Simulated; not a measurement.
# Magnetic order in a calculation of EuGa₄

EuGa₄ in the tetragonal space group I4/mmm. Collinear spins, PBEsol+U. Arrows show the moments; their direction in space is only a way to draw them. Other atoms are drawn small. Thin lines mark a cell that repeats in the calculation.

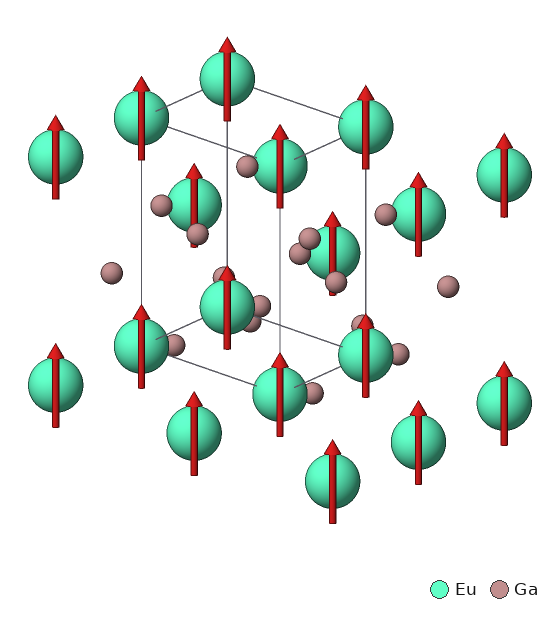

The Eu atoms carry 6.94 μB each, as the program attributes them to the atoms. The cell that ran holds one such atom, so the moments of all Eu atoms are parallel by construction. Whether this order is the lowest in energy takes runs of other orders to tell.

Measured cost: 91 s on 4 threads of Arm Neoverse V2, shared host (SCF, PBEsol+U, spin-polarised, EuGa4, 5 atoms, k-mesh 14×14×14, cutoff 420 eV).
